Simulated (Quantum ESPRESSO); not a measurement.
# Infrared spectrum of CdBr₂ from first principles

CdBr₂, trigonal, space group R3̄m (No. 166); a = 3.917 Å and c = 18.284 Å. Zone-centre modes computed with LDA in Quantum ESPRESSO (a plane-wave cutoff of 544 eV and 6 × 6 × 6 k-points), at the computed lattice constants. Each line is drawn with a width of 4 cm⁻¹, chosen for the plot; the lines are those of transverse modes, and the longitudinal ones of polar modes lie higher.

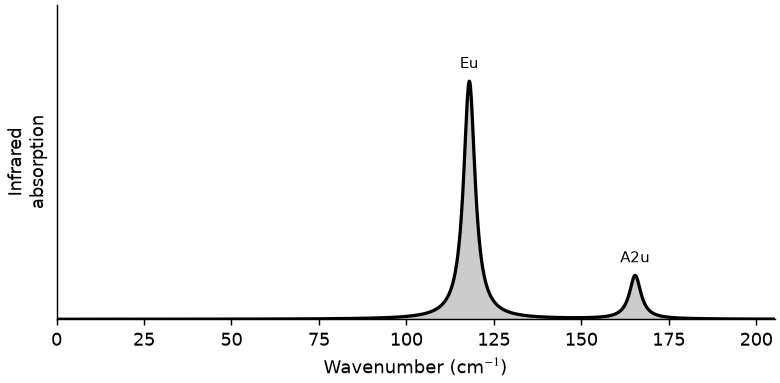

The primitive cell has three atoms, so there are 6 optical modes at the zone centre; they fall on four frequencies. In the infrared spectrum the Eu mode at 118.0 cm⁻¹ stands out.

| frequency (cm⁻¹) | modes | symmetry | infrared (strongest = 100) |
| --- | --- | --- | --- |
| 82.1 | 2 | Eg | 0 |
| 118.0 | 2 | Eu | 100 |
| 150.4 | 1 | A1g | 0 |
| 165.4 | 1 | A2u | 18 |

Measured cost of this study's runs, whether or not they are used above (LDA, CdBr2, 3 atoms, k-mesh 6×6×6, cutoff 40 Ry), on shared hosts:

| program | run | hardware | wall time |
| --- | --- | --- | --- |
| Quantum ESPRESSO's pw.x | SCF | 4 MPI ranks of Arm Neoverse V1 | 19 s |
| Quantum ESPRESSO's ph.x | phonons by linear response | 4 MPI ranks of Arm Neoverse V1 | 7.7 min |
| Quantum ESPRESSO's dynmat.x | zone-centre modes, IR and Raman | 1 thread of Arm Neoverse V1 | 0.48 s |

Each time is that of one step. Some steps read the files of earlier runs, which need not all be listed here.

[This study's Quantum ESPRESSO runs used version 7.5.]
